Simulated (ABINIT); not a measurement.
## Quasiparticle gap of RbBr (Fm-3m) in ABINIT

Wanted: ground state, empty states, screening and self-energy for RbBr (Fm-3m).

Main program and level: ABINIT 10.8.3; PBE and many-body steps on it, plane waves.

The database entry behind the starting cell differs from later determinations by our own check (about 0.5 % short), so it need not match the best structure at ambient conditions.

## 1. The starting structure

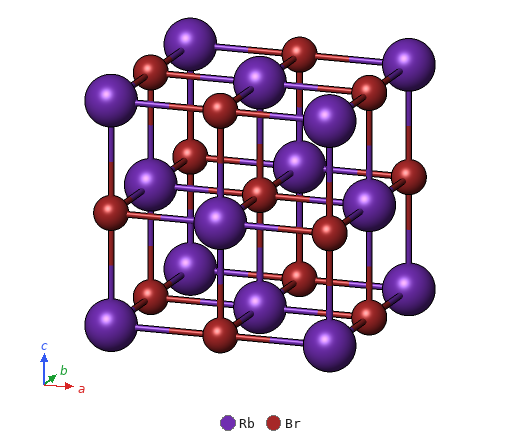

The cell as given, slightly off an axis (rubidium purple, bromine red). This picture shows the conventional cell, with its axes. Some periodic images of atoms are drawn too.

The cell and positions come from the Crystallography Open Database and are kept as given unless a step says otherwise.

## 2. Ground state

This step: ABINIT 10.8.3; DFT, PBE, plane waves, norm-conserving pseudopotentials.

The ground-state density comes first.

Contents of run.abi:

```
acell 3*1.0 Angstrom
rprim 
  0.000000000000 3.427000000000 3.427000000000
  3.427000000000 0.000000000000 3.427000000000
  3.427000000000 3.427000000000 -0.000000000000
ntypat 2
znucl 37 35
natom 2
typat 1 2
xred 
  0.000000000000 0.000000000000 0.000000000000
  0.500000000000 0.500000000000 0.500000000000
pp_dirpath "pseudos"
pseudos "Rb.upf, Br.upf"
ecut 19
ngkpt 6 6 6
nshiftk 1
shiftk 0 0 0
kptopt 1
chksymbreak 0
nband 13
occopt 1
tolvrs 1e-10
nstep 60
prtwf 0
optforces 0
optstress 0
indata_prefix "in"
outdata_prefix "out"
tmpdata_prefix "tmp"
```

The run is started by

```bash
OMP_NUM_THREADS=1 mpirun -n 4 abinit run.abi > log
```

Numbers of over 12 decimals in the logs are rounded to 6 here.

Output:

```text
.Version 10.8.3 of ABINIT. v10.8.2 released Aug 2026.

 Symmetries : space group Fm -3 m (#225); Bravais cF (face-center cubic)
================================================================================
 Values of the parameters that define the memory need of the present run
     intxc =       0    ionmov =       0      iscf =       7    lmnmax =       6
     lnmax =       6     mgfft =      36  mpssoang =       3    mqgrid =    3001
     natom =       2  nloc_mem =       1    nspden =       1   nspinor =       1
    nsppol =       1      nsym =      48    n1xccc =    2501    ntypat =       2
    occopt =       1   xclevel =       2
-    mband =          13        mffmem =           1         mkmem =           4
       mpw =        2174          nfft =       46656          nkpt =          16
================================================================================
  Rough estimation (10% accuracy) of disk space for files :
================================================================================

--------------------------------------------------------------------------------
------------- Echo of variables that govern the present computation ------------
--------------------------------------------------------------------------------
 -outvars: echo values of preprocessed input variables --------
            acell      1.8897261259E+00  1.8897261259E+00  1.8897261259E+00 Bohr

      chksymbreak           0
             ecut      1.90000000E+01 Hartree
-          fftalg         312

              ixc     -101130
              kpt      0.00000000E+00  0.00000000E+00  0.00000000E+00
                       1.66666667E-01  0.00000000E+00  0.00000000E+00
                       3.33333333E-01  0.00000000E+00  0.00000000E+00
                       5.00000000E-01  0.00000000E+00  0.00000000E+00
                       1.66666667E-01  1.66666667E-01  0.00000000E+00
                       3.33333333E-01  1.66666667E-01  0.00000000E+00
                       5.00000000E-01  1.66666667E-01  0.00000000E+00
                      -3.33333333E-01  1.66666667E-01  0.00000000E+00
                      -1.66666667E-01  1.66666667E-01  0.00000000E+00
   [... 5 further rows ...]
                      -3.33333333E-01  3.33333333E-01  1.66666667E-01
                      -3.33333333E-01  5.00000000E-01  1.66666667E-01
         kptrlatt        6    0    0      0    6    0      0    0    6
          kptrlen      5.49514580E+01
P           mkmem           4
            natom           2
            nband          13
            ngfft          36      36      36
             nkpt          16
            nstep          60
             nsym          48
           ntypat           2
              occ      2.000000  2.000000  2.000000  2.000000  2.000000  2.000000
                       2.000000  2.000000  0.000000  0.000000  0.000000  0.000000
                       0.000000
        optforces           0
        optstress           0
            prtwf           0
            rprim      0.0000000000E+00  3.4270000000E+00  3.4270000000E+00
[...]
spgroup         225

           tolvrs      1.00000000E-10

             xred      0.0000000000E+00  0.0000000000E+00  0.0000000000E+00
[...]
znucl       37.00000   35.00000

================================================================================

 chkinp: Checking input parameters for consistency.

================================================================================
== DATASET  1 ==================================================================
-   mpi_nproc: 4, omp_nthreads: 1 (-1 if OMP is not activated)

--- !DatasetInfo
iteration_state: {dtset: 1, }
dimensions: {natom: 2, nkpt: 16, mband: 13, nsppol: 1, nspinor: 1, nspden: 1, mpw: 2174, }
cutoff_energies: {ecut:  19.0, pawecutdg:  -1.0, }
electrons: {nelect:   1.60000000E+01, charge:   0.00000000E+00, occopt:   1.00000000E+00, tsmear:   1.00000000E-02, }

 Real(R)+Recip(G) space primitive vectors, cartesian coordinates (Bohr,Bohr^-1):
 R(1)=  0.0000000  6.4760914  6.4760914  G(1)= -0.0772071  0.0772071  0.0772071
 R(2)=  6.4760914  0.0000000  6.4760914  G(2)=  0.0772071 -0.0772071  0.0772071
 R(3)=  6.4760914  6.4760914  0.0000000  G(3)=  0.0772071  0.0772071 -0.0772071
 Unit cell volume ucvol=  5.4321144E+02 bohr^3
 Angles (23,13,12)=  6.00000000E+01  6.00000000E+01  6.00000000E+01 degrees

 getcut: wavevector=  0.0000  0.0000  0.0000  ngfft=  36  36  36
         ecut(hartree)=     19.000   => boxcut(ratio)=   2.00324

--- Pseudopotential description ------------------------------------------------
- Rb Generated using ONCVPSP code by D. R. Hamann
- 37.00000   9.00000  171031                  znucl, zion, pspdat
12 -101130 2 -1 2308                          pspcod,pspxc,lmax,lloc,mmax
     nproj     2     2     2
  pspatm : epsatm=   34.45470878
         --- l  ekb(1:nproj) -->
[...]
pspatm: atomic psp has been read  and splines computed

- Br Generated using ONCVPSP code by D. R. Hamann
- 35.00000   7.00000  171031                  znucl, zion, pspdat
12 -101130 2 -1 1098                          pspcod,pspxc,lmax,lloc,mmax
     nproj     2     2     2
  pspatm : epsatm=   11.64859065
         --- l  ekb(1:nproj) -->
[...]
2    2.589748    0.385882
 pspatm: atomic psp has been read  and splines computed

   7.37652791E+02                                ecore*ucvol(ha*bohr**3)
--------------------------------------------------------------------------------

_setup2: Arith. and geom. avg. npw (full set) are    2148.356    2148.321

================================================================================

--- !BeginCycle
iteration_state: {dtset: 1, }
solver: {iscf: 7, nstep: 60, nline: 4, wfoptalg: 0, }
tolerances: {tolvrs: 1.00E-10, }

     iter   Etot(hartree)      deltaE(h)  residm     vres2
 ETOT  1  -42.919326766497    -4.292E+01 2.148E-02 5.695E+01
 ETOT  2  -42.937657193746    -1.833E-02 1.882E-02 2.540E+00
 ETOT  3  -42.938068935354    -4.117E-04 1.819E-03 3.897E-01
 ETOT  4  -42.938088369369    -1.943E-05 6.787E-04 3.269E-02
 ETOT  5  -42.938089964393    -1.595E-06 5.464E-04 3.243E-04
 ETOT  6  -42.938089977893    -1.350E-08 1.993E-04 1.758E-06
 ETOT  7  -42.938089978009    -1.162E-10 1.308E-04 9.622E-08
 ETOT  8  -42.938089978019    -9.742E-12 7.673E-05 2.875E-09
 ETOT  9  -42.938089978018     1.002E-12 2.935E-05 6.802E-11

 At SCF step    9       vres2   =  6.80E-11 < tolvrs=  1.00E-10 =>converged.

--- !ResultsGS
iteration_state: {dtset: 1, }
comment   : Summary of ground state results
lattice_vectors:
- [  0.0000000,   6.4760914,   6.4760914, ]
- [  6.4760914,   0.0000000,   6.4760914, ]
- [  6.4760914,   6.4760914,  -0.0000000, ]
lattice_lengths: [   9.15858,    9.15858,    9.15858, ]
lattice_angles: [ 60.000,  60.000,  60.000, ] # degrees, (23, 13, 12)
lattice_volume:   5.4321144E+02
convergence: {deltae:  1.002E-12, res2:  6.802E-11, residm:  2.935E-05, diffor:  0.000E+00, }
etotal    :  -4.29380900E+01
entropy   :   0.00000000E+00
fermie    :  -3.82805169E-02
cartesian_stress_tensor: null
pressure_GPa: null
xred      :
- [  0.0000E+00,   0.0000E+00,   0.0000E+00, Rb]
- [  5.0000E-01,   5.0000E-01,   5.0000E-01, Br]
cartesian_forces: null
force_length_stats: {min: null, max: null, mean: null, }

 Integrated electronic density in atomic spheres:
 ------------------------------------------------
 Atom  Sphere_radius  Integrated_density
    1        2.00000          6.04011203
    2        2.00000          4.25675229
================================================================================

 ----iterations are completed or convergence reached----

 Mean square residual over all n,k,spin=   28.329E-08; max=  29.351E-06
 reduced coordinates (array xred) for    2 atoms
       0.000000000000      0.000000000000      0.000000000000
       0.500000000000      0.500000000000      0.500000000000
 rms dE/dt=  0.0000E+00; max dE/dt=  0.0000E+00; dE/dt below (all hartree)
    1       0.000000000000      0.000000000000      0.000000000000
    2       0.000000000000      0.000000000000      0.000000000000

 cartesian coordinates (angstrom) at end:
    1      0.000000     0.000000     0.000000
    2      3.427000     3.427000     3.427000
 length scales=  1.889726125908  1.889726125908  1.889726125908 bohr
              =  1.000000000000  1.000000000000  1.000000000000 angstroms
 prteigrs : about to open file out_EIG
 Fermi (or HOMO) energy (hartree) =  -0.03828   Average Vxc (hartree)=  -0.27156
 Eigenvalues (hartree) for nkpt=  16  k points:
 kpt#   1, nband= 13, wtk=  0.00463, kpt=  0.0000  0.0000  0.0000 (reduced coord)
  -0.93590   -0.48605   -0.35047   -0.35047   -0.35047   -0.03828   -0.03828   -0.03828
   0.12208    0.22944    0.22944    0.22944    0.26211
 prteigrs : prtvol=0 or 1, do not print more k-points.

--- !EnergyTerms
iteration_state     : {dtset: 1, }
comment             : Components of total free energy in Hartree
kinetic             :  1.16832611025282E+01
hartree             :  7.38146148238216E+00
xc                  : -1.22925326011354E+01
Ewald energy        : -2.83094525709479E+01
psp_core            :  1.35794780975051E+00
local_psp           : -2.38293239440908E+01
non_local_psp       :  1.07054874349507E+00
total_energy        : -4.29380899780181E+01
total_energy_eV     : -1.16840495105654E+03
band_energy         : -5.27028916339994E+00

== END DATASET(S) ==============================================================
================================================================================

 -outvars: echo values of variables after computation  --------
           etotal     -4.2938089978E+01
            nband          13
             nkpt          16
          spgroup         225
 [... the other variables as echoed above ...]

 Calculation completed.
```

The job ended after 5.7 s (4 MPI ranks of Arm Neoverse V1, shared host; peak memory 0.27 GiB).

Numbers from this step:

```
total energy               : -1168.4050 eV
gap                        : 4.364 eV
k of the valence top       : 0, 0, 0
k of the conduction bottom : 0, 0, 0
least direct gap           : 4.364 eV
```

The gap is direct, at Γ.

## 3. Bands along the symmetry lines

The cheap functional maps the bands first; the places of the edges decide which points the dearer methods must see.

Contents of run.abi:

```
acell 3*1.0 Angstrom
rprim 
  0.000000000000 3.427000000000 3.427000000000
  3.427000000000 0.000000000000 3.427000000000
  3.427000000000 3.427000000000 -0.000000000000
ntypat 2
znucl 37 35
natom 2
typat 1 2
xred 
  0.000000000000 0.000000000000 0.000000000000
  0.500000000000 0.500000000000 0.500000000000
pp_dirpath "pseudos"
pseudos "Rb.upf, Br.upf"
ecut 19
iscf -2
irdden 1
kptopt 0
nkpt 50
kpt 
  0.00000000 0.00000000 0.00000000
  0.06250000 0.00000000 0.06250000
  0.12500000 0.00000000 0.12500000
  0.18750000 0.00000000 0.18750000
  0.25000000 0.00000000 0.25000000
  0.31250000 0.00000000 0.31250000
  0.37500000 0.00000000 0.37500000
  0.43750000 0.00000000 0.43750000
  0.50000000 0.00000000 0.50000000
  0.51562500 0.03125000 0.51562500
  0.53125000 0.06250000 0.53125000
  0.54687500 0.09375000 0.54687500
  0.56250000 0.12500000 0.56250000
  0.57812500 0.15625000 0.57812500
  0.59375000 0.18750000 0.59375000
  0.60937500 0.21875000 0.60937500
  0.62500000 0.25000000 0.62500000
  0.37500000 0.37500000 0.75000000
  0.32812500 0.32812500 0.65625000
  0.28125000 0.28125000 0.56250000
  0.23437500 0.23437500 0.46875000
  0.18750000 0.18750000 0.37500000
  0.14062500 0.14062500 0.28125000
  0.09375000 0.09375000 0.18750000
  0.04687500 0.04687500 0.09375000
  0.00000000 0.00000000 0.00000000
  0.06250000 0.06250000 0.06250000
  0.12500000 0.12500000 0.12500000
  0.18750000 0.18750000 0.18750000
  0.25000000 0.25000000 0.25000000
  0.31250000 0.31250000 0.31250000
  0.37500000 0.37500000 0.37500000
  0.43750000 0.43750000 0.43750000
  0.50000000 0.50000000 0.50000000
  0.50000000 0.46875000 0.53125000
  0.50000000 0.43750000 0.56250000
  0.50000000 0.40625000 0.59375000
  0.50000000 0.37500000 0.62500000
  0.50000000 0.34375000 0.65625000
  0.50000000 0.31250000 0.68750000
  0.50000000 0.28125000 0.71875000
  0.50000000 0.25000000 0.75000000
  0.50000000 0.21875000 0.71875000
  0.50000000 0.18750000 0.68750000
  0.50000000 0.15625000 0.65625000
  0.50000000 0.12500000 0.62500000
  0.50000000 0.09375000 0.59375000
  0.50000000 0.06250000 0.56250000
  0.50000000 0.03125000 0.53125000
  0.50000000 0.00000000 0.50000000
istwfk *1
nband 15
nbdbuf 2
tolwfr 1e-08
nstep 40
prtwf 0
prtvol 0
indata_prefix "in"
outdata_prefix "out"
tmpdata_prefix "tmp"
```

Output:

```text
.Version 10.8.3 of ABINIT. v10.8.2 released Aug 2026.

 Symmetries : space group Fm -3 m (#225); Bravais cF (face-center cubic)
[... echo of the input left out ...]
== DATASET  1 ==================================================================
-   mpi_nproc: 4, omp_nthreads: 1 (-1 if OMP is not activated)

--- !DatasetInfo
iteration_state: {dtset: 1, }
dimensions: {natom: 2, nkpt: 50, mband: 15, nsppol: 1, nspinor: 1, nspden: 1, mpw: 2180, }
cutoff_energies: {ecut:  19.0, pawecutdg:  -1.0, }
electrons: {nelect:   1.60000000E+01, charge:   0.00000000E+00, occopt:   1.00000000E+00, tsmear:   1.00000000E-02, }

 Real(R)+Recip(G) space primitive vectors, cartesian coordinates (Bohr,Bohr^-1):
 R(1)=  0.0000000  6.4760914  6.4760914  G(1)= -0.0772071  0.0772071  0.0772071
 R(2)=  6.4760914  0.0000000  6.4760914  G(2)=  0.0772071 -0.0772071  0.0772071
 R(3)=  6.4760914  6.4760914  0.0000000  G(3)=  0.0772071  0.0772071 -0.0772071
 Unit cell volume ucvol=  5.4321144E+02 bohr^3
 Angles (23,13,12)=  6.00000000E+01  6.00000000E+01  6.00000000E+01 degrees

 getcut: wavevector=  0.0000  0.0000  0.0000  ngfft=  36  36  36
         ecut(hartree)=     19.000   => boxcut(ratio)=   2.00324

--- Pseudopotential description ------------------------------------------------
- Rb Generated using ONCVPSP code by D. R. Hamann
- 37.00000   9.00000  171031                  znucl, zion, pspdat
12 -101130 2 -1 2308                          pspcod,pspxc,lmax,lloc,mmax
     nproj     2     2     2
  pspatm : epsatm=   34.45470878
         --- l  ekb(1:nproj) -->
             0    8.246201   -0.469081
             1    3.243116   -0.369397
             2   -1.026759    0.985281
 pspatm: atomic psp has been read  and splines computed

- Br Generated using ONCVPSP code by D. R. Hamann
- 35.00000   7.00000  171031                  znucl, zion, pspdat
12 -101130 2 -1 1098                          pspcod,pspxc,lmax,lloc,mmax
     nproj     2     2     2
  pspatm : epsatm=   11.64859065
         --- l  ekb(1:nproj) -->
[...]
pspatm: atomic psp has been read  and splines computed

--------------------------------------------------------------------------------

================================================================================
 prteigrs : about to open file out_EIG
 Non-SCF case, kpt    1 (  0.00000  0.00000  0.00000), residuals and eigenvalues=
  1.84E-09  3.21E-09  1.82E-09  5.89E-09  4.90E-09  1.92E-09  1.94E-09  3.79E-09
  8.28E-09  7.50E-09  9.35E-10  2.63E-09  1.12E-09  5.88E-09  1.02E-08
 -9.3590E-01 -4.8605E-01 -3.5047E-01 -3.5047E-01 -3.5047E-01 -3.8280E-02
 -3.8280E-02 -3.8280E-02  1.2208E-01  2.2944E-01  2.2944E-01  2.2944E-01
[...]
Non-SCF case, kpt    2 (  0.06250  0.00000  0.06250), residuals and eigenvalues=
  1.74E-09  1.78E-09  1.71E-09  5.78E-09  1.33E-09  5.87E-09  1.38E-09  5.68E-09
[...]
4.97E-09  6.57E-09  3.75E-09  3.05E-09  5.90E-09  9.64E-09  1.44E-09  6.43E-09
  4.56E-09  1.43E-09  1.55E-09  6.12E-09  9.22E-09  9.10E-09  9.82E-06
[...]
Non-SCF case, kpt   49 (  0.50000  0.03125  0.53125), residuals and eigenvalues=
[...]
Non-SCF case, kpt   50 (  0.50000  0.00000  0.50000), residuals and eigenvalues=
[...]
-9.3547E-01 -4.8409E-01 -3.5718E-01 -3.5312E-01 -3.5312E-01 -5.5652E-02
 -4.4118E-02 -4.4118E-02  1.6807E-01  2.2384E-01  2.9994E-01  3.0018E-01
[...]
--- !ResultsGS
iteration_state: {dtset: 1, }
comment   : Summary of ground state results
lattice_vectors:
- [  0.0000000,   6.4760914,   6.4760914, ]
- [  6.4760914,   0.0000000,   6.4760914, ]
- [  6.4760914,   6.4760914,  -0.0000000, ]
lattice_lengths: [   9.15858,    9.15858,    9.15858, ]
lattice_angles: [ 60.000,  60.000,  60.000, ] # degrees, (23, 13, 12)
lattice_volume:   5.4321144E+02
convergence: {deltae:  0.000E+00, res2:  0.000E+00, residm:  9.895E-09, diffor:  0.000E+00, }
etotal    :  -4.29380900E+01
entropy   :   0.00000000E+00
fermie    :  -3.82805169E-02
cartesian_stress_tensor: null
pressure_GPa: null
xred      :
- [  0.0000E+00,   0.0000E+00,   0.0000E+00, Rb]
- [  5.0000E-01,   5.0000E-01,   5.0000E-01, Br]
cartesian_forces: null
force_length_stats: {min: null, max: null, mean: null, }

 Integrated electronic density in atomic spheres:
 ------------------------------------------------
 Atom  Sphere_radius  Integrated_density
[...]
================================================================================

 ----iterations are completed or convergence reached----

 Mean square residual over all n,k,spin=   46.489E-10; max=  98.950E-10
 reduced coordinates (array xred) for    2 atoms
       0.000000000000      0.000000000000      0.000000000000
       0.500000000000      0.500000000000      0.500000000000

 cartesian coordinates (angstrom) at end:
    1      0.000000     0.000000     0.000000
    2      3.427000     3.427000     3.427000
 length scales=  1.889726125908  1.889726125908  1.889726125908 bohr
              =  1.000000000000  1.000000000000  1.000000000000 angstroms
 prteigrs : about to open file out_EIG
 Eigenvalues (hartree) for nkpt=  50  k points:
 kpt#   1, nband= 15, wtk=  1.00000, kpt=  0.0000  0.0000  0.0000 (reduced coord)
[...]
kpt#   2, nband= 15, wtk=  1.00000, kpt=  0.0625  0.0000  0.0625 (reduced coord)
[...]
kpt#   3, nband= 15, wtk=  1.00000, kpt=  0.1250  0.0000  0.1250 (reduced coord)
[...]
kpt#  49, nband= 15, wtk=  1.00000, kpt=  0.5000  0.0313  0.5313 (reduced coord)
  -0.93547   -0.48413   -0.35714   -0.35316   -0.35299   -0.05558   -0.04460   -0.04428
   0.16902    0.22510    0.29774    0.30111    0.30793    0.35988    0.36087
 kpt#  50, nband= 15, wtk=  1.00000, kpt=  0.5000  0.0000  0.5000 (reduced coord)
  -0.93547   -0.48409   -0.35718   -0.35312   -0.35312   -0.05565   -0.04412   -0.04412
   0.16807    0.22384    0.29994    0.30018    0.30871    0.35982    0.35982

== END DATASET(S) ==============================================================
================================================================================

 -outvars: echo values of variables after computation  --------
            nband          15
             nkpt          50
          spgroup         225
 [... the other variables as echoed above ...]

 Calculation completed.
```

The job ended after 9 s (4 MPI ranks; peak memory 0.26 GiB; 35 s of CPU time).

Numbers from this step:

- gap: 4.364 eV
- k of the valence top: 0, 0, 0
- k of the conduction bottom: 0, 0, 0
- least direct gap: 4.364 eV

The gap is 4.364 eV, as in the run before at this level.

Electronic bands along the path, in eV, zero at the top of the highest filled band; v1 is the highest filled band, c1 the lowest empty one:

| point | v4 | v3 | v2 | v1 | c1 | c2 | c3 | c4 |
| --- | --- | --- | --- | --- | --- | --- | --- | --- |
| Γ | -8.50 | 0.00 | 0.00 | 0.00 | 4.36 | 7.29 | 7.29 | 7.29 |
| X | -8.57 | -0.47 | -0.16 | -0.16 | 5.62 | 7.13 | 9.20 | 9.21 |
| U | -8.53 | -0.49 | -0.41 | -0.26 | 6.35 | 8.13 | 8.16 | 8.86 |
| jump to K | -8.53 | -0.49 | -0.41 | -0.26 | 6.35 | 8.13 | 8.16 | 8.86 |
| Γ | -8.50 | 0.00 | 0.00 | 0.00 | 4.36 | 7.29 | 7.29 | 7.29 |
| L | -8.45 | -0.99 | -0.35 | -0.35 | 6.82 | 7.72 | 9.49 | 9.49 |
| W | -8.48 | -0.49 | -0.35 | -0.35 | 7.09 | 7.09 | 8.27 | 8.62 |
| X | -8.57 | -0.47 | -0.16 | -0.16 | 5.62 | 7.13 | 9.20 | 9.21 |

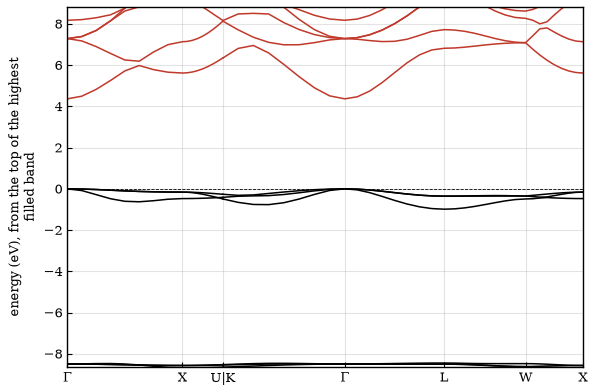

Electronic bands along the path; lines of filled and empty bands in two colours.

(Continued in part 2 of 2.)

[Paths, hosts, dates, memory and timing lines, banners, echoed tables and standing remarks are left out of the program output.]

[Logs are printed without paths, hosts, clocks, repeated set-up lines and the standing remarks that a program may print on its own settings, such as how far it seeks lower states.]

[Runs of the session that timed out or met a known fault of the program may be left out.]

[Hosts, paths, dates, database ids (printed as entryN), source tags and the programs' standing remarks are cut or masked in the printed files.]

[G0W0 gaps are taken among the corrected bands and points alone; a level outside them can change the order at an edge.]

[Where the unnamed code stands beside ABINIT at settings called matched, ABINIT's density can come from a denser mesh and the files from another edition; pairs whose starting gaps differed by over 0.03 eV were left out, so agreement reads better than it is.]
